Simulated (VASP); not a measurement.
# Mg3Sb2 with LDA: from relaxation to properties, part 6 of 6

How well does LDA reproduce what experiment finds for Mg3Sb2? The cell is relaxed first, and properties follow on it. The start is a cell from a database of measured crystal structures.

VASP 6.6.1; LDA; plane waves and PAW (Mg, Sb).

Still holding for the runs below: The gap is under twice the smearing width, so the edge states are partly filled and the run can't tell a small gap from a semimetal.

So far. Step 13 (Volume scan with LDA, volume scale 1.04): The run ends at a pressure of -1.87 GPa, with forces up to 0.087 eV/Å.

The database entry behind the starting cell differs from later determinations by our own check (about 0.5 % long), so it need not match the best structure at ambient conditions.

**14. Volume scan with LDA, volume scale 1.06**

A prediction first. A parabola through the 6 pressures of evenly scaled cells so far, P = -0.05 -50.7 t +110 t² GPa with t = ln(V/V₁) and V₁ the volume at scale 1, gives -2.63 GPa at t = +0.0583.

The input, INCAR:

```
SYSTEM = Mg3Sb2
PREC = Accurate
ENCUT = 400
EDIFF = 1E-06
NELM = 100
ISMEAR = 1
SIGMA = 0.2
LREAL = .FALSE.
ALGO = Normal
GGA = CA
NBANDS = 14
LORBIT = 11
LWAVE = .FALSE.
LCHARG = .FALSE.
KPAR = 4
ISIF = 2
```

The input, POSCAR:

```
Mg3Sb2
1.0
    4.5875760907      0.0000000000      0.0000000000
   -2.2937880454      3.9729574364      0.0000000000
    0.0000000000      0.0000000000      7.2566078078
Mg Sb
3 2
Direct
    0.3333333333      0.6666666667      0.6322715899
    0.6666666667      0.3333333333      0.3677284101
    0.0000000000      0.0000000000      0.0000000000
    0.3333333333      0.6666666667      0.2243603282
    0.6666666667      0.3333333333      0.7756396718
```

The input, KPOINTS:

```
Automatic mesh
0
Gamma
6 6 3
0 0 0
```

The projector-augmented-wave data sets are Mg and Sb (LDA family, release 64).

On the command line:

```
$ mpirun -np 4 vasp_std
```

The log of the run:

```text
[... set-up lines as in an earlier step ...]
 entering main loop
       N       E                     dE             d eps       ncg     rms          rms(c)
DAV:   1     0.392287277080E+02    0.39229E+02   -0.44127E+03   476   0.696E+02
DAV:   2    -0.142081992806E+02   -0.53437E+02   -0.48399E+02   646   0.112E+02
DAV:   3    -0.176711997982E+02   -0.34630E+01   -0.33688E+01   626   0.312E+01
DAV:   4    -0.177281143615E+02   -0.56915E-01   -0.56900E-01   560   0.438E+00
[...]
DAV:  11    -0.169961124247E+02   -0.23723E-05   -0.17740E-05   580   0.203E-02    0.658E-03
DAV:  12    -0.169961113901E+02    0.10346E-05   -0.33302E-06   542   0.903E-03    0.159E-03
DAV:  13    -0.169961114335E+02   -0.43460E-07   -0.20868E-07   298   0.244E-03
   1 F= -.16996111E+02 E0= -.16996880E+02  d E =0.230617E-02
```

Run time: 7.8 s. Hardware: 4 MPI ranks of Intel Xeon Platinum 8259CL at 2.50GHz (Skylake/Cascade Lake), shared host; peak memory 0.69 GiB.

OUTCAR, selected parts (step 14):

```text
  Total       -2.2215600     -2.2215600     -2.1292511      0.0000000      0.0000000      0.0000000
  in kB      -26.9114931    -26.9114931    -25.7932822      0.0000000      0.0000000      0.0000000
  external PRESSURE =     -26.5387561 kB  Pullay stress =       0.0000000 kB

 POSITION                                       TOTAL-FORCE (eV/Angst)
 -----------------------------------------------------------------------------------
     -0.00000      2.64864      4.58815         0.000000      0.000000      0.017407
      2.29379      1.32432      2.66846        -0.000000     -0.000000     -0.017407
      0.00000      0.00000      0.00000         0.000000      0.000000     -0.000000
     -0.00000      2.64864      1.62809        -0.000000     -0.000000      0.125011
      2.29379      1.32432      5.62851        -0.000000      0.000000     -0.125011
 -----------------------------------------------------------------------------------
    total drift:                               -0.000000      0.000000     -0.000000

  FREE ENERGIE OF THE ION-ELECTRON SYSTEM (eV)
  ---------------------------------------------------
  free  energy   TOTEN  =       -16.9961114335 eV

  energy  without entropy=      -16.9984176054  energy(sigma->0) =      -16.99688016

[... 1 part as in an earlier step ...]

[... 2 further parts left out ...]
[key lines of the parts left out:]
E-fermi :   4.2614
```

The pressure falls from -1.87 to -2.65 GPa. The parabola predicted -2.63 GPa, +0.03 GPa off.

**15. The series together**

Times are for 4 MPI ranks of Intel Xeon Platinum 8259CL at 2.50GHz (Skylake/Cascade Lake), shared host. The runs compared:

| no. | volume scale | energy above the lowest point (meV/atom) | pressure (GPa) | time | memory (GiB) |
| --- | --- | --- | --- | --- | --- |
| 1 | 0.94 | 15.35 | 3.511 | 7.6 s | 0.66 |
| 2 | 0.96 | 6.48 | 2.197 | 7.2 s | 0.67 |
| 3 | 0.98 | 1.5 | 1.018 | 7.4 s | 0.68 |
| 4 | 1 | 0 | -0.04357 | 7.2 s | 0.67 |
| 5 | 1.02 | 1.63 | -1.003 | 7.6 s | 0.66 |
| 6 | 1.04 | 6.1 | -1.870 | 7.6 s | 0.67 |
| 7 | 1.06 | 13.13 | -2.654 | 7.8 s | 0.69 |

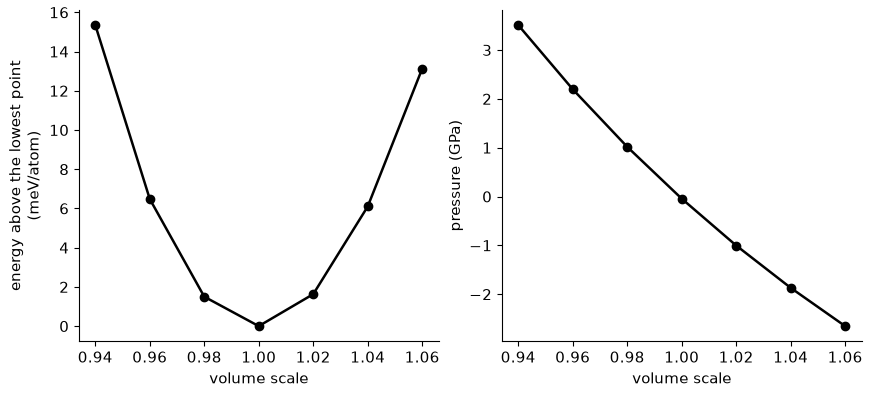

The series as plots.

**16. Fit for LDA**

This step: Birch-Murnaghan fit, LDA; plane waves and PAW (VASP 6.6.1).

No new run; the numbers come from the runs before.

Numbers from this step:

- pressure derivative of the bulk modulus: 4.215
- r.m.s. error of the fit: 4.11e-6 eV/atom
- minimum inside the sampled range: yes
- bulk modulus: 50.53 GPa
- equilibrium volume of the fit: 24.94 Å³/atom

The energy above the fitted minimum by volume:

| volume (Å³/atom) | energy above the fitted minimum (eV/atom) |
| --- | --- |
| 23.46 | 0.0154 |
| 23.96 | 0.00649 |
| 24.46 | 0.00151 |
| 24.95 | 7.7e-6 |
| 25.45 | 0.00164 |
| 25.95 | 0.00611 |
| 26.45 | 0.0131 |

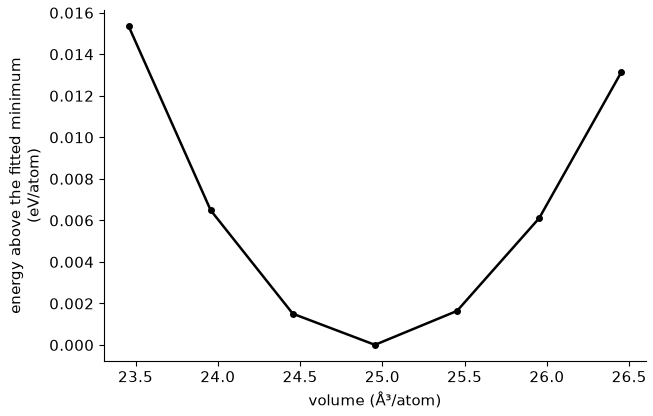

Energy above the fitted minimum, plotted against volume.

The fitted volume lies -0.08 % from the relaxed one. The atoms bear forces along the scan, since they were held; freeing them would lower the modulus.

**17. What came out**

| Property | Result |
| --- | --- |
| relaxed volume | 24.95 Å³/atom |
| relaxed conventional cell a, b, c | 4.499, 4.499, 7.117 Å; angles 90.0, 90.0, 120.0° |
| space group after relaxing, within 0.02 Å | P-3m1 (No. 164) |
| band gap | 0.147 eV, indirect (least direct gap of that run 1.22 eV) |
| gap among the points of the DOS mesh alone, an upper bound | 0.154 eV |
| highest zone-centre mode | 251 cm⁻¹ |
| bulk modulus from the fit | 50.5 GPa |
| volume from the fit | 24.9 Å³/atom |

What this shows: With LDA, Mg3Sb2 relaxes to 24.95 Å³/atom in space group P-3m1 (held by the symmetry of the run), has an indirect gap of 0.147 eV and has a bulk modulus of 50.5 GPa at fixed shape and positions, an upper bound. Against the listed cell the volume lies -5.3 % (a -1.8 %, c -1.8 %). Bands along the symmetry lines (LDA): The path shows an indirect gap of 0.15 eV (valence top at Γ, conduction bottom at K). The least direct gap is 1.22 eV. Zone-centre phonons (LDA): The highest mode in this list at Γ, 251.3 cm⁻¹, is mostly motion of Mg (97 % of the kinetic energy). Spin-orbit coupling is left out, and with elements this heavy it would split and shift bands near the edges, and it can change the kind of a small gap. Modes at Γ alone can't show that the crystal is stable at other wave vectors, and the LO-TO splitting is not included. No search among competing phases was made, and a listed structure need not be the one stable at ambient conditions. All values are for a static lattice at zero temperature.

Comparison with the measured values:

| quantity | measured | LDA |
| --- | --- | --- |
| lattice constant a (Å) | 4.56187 | 4.499 (-1.4 %) |
| lattice constant c (Å) | 7.22944 | 7.117 (-1.6 %) |

Measured values from pmc:6226478 (2018).

**Verdict.** The lattice constant a is off by -1.4 %: fair agreement. The lattice constant c is off by -1.6 %: fair agreement. The grades are ours: good and fair within 0.7 and 1.5 % for the lattice constant a and 0.8 and 2 % for the lattice constant c. Zero-point motion and thermal expansion (measured at up to 299 K) are not in the computed lattice constants.

[Lines on the potential files, build, host, timing and source positions are cut from VASP's logs without a mark.]

[Logs are printed without paths, hosts, clocks, repeated set-up lines and the standing remarks that a program may print on its own settings, such as how far it seeks lower states.]

[Hosts, paths, dates, database ids (printed as entryN), source tags and the programs' standing remarks are cut or masked in the printed files.]

[A measured line is paired with the nearest computed mode of its activity, which favours agreement.]

[In band tables of VASP the shares of atoms and orbitals are scaled to a sum of 1 inside the atoms' spheres.]
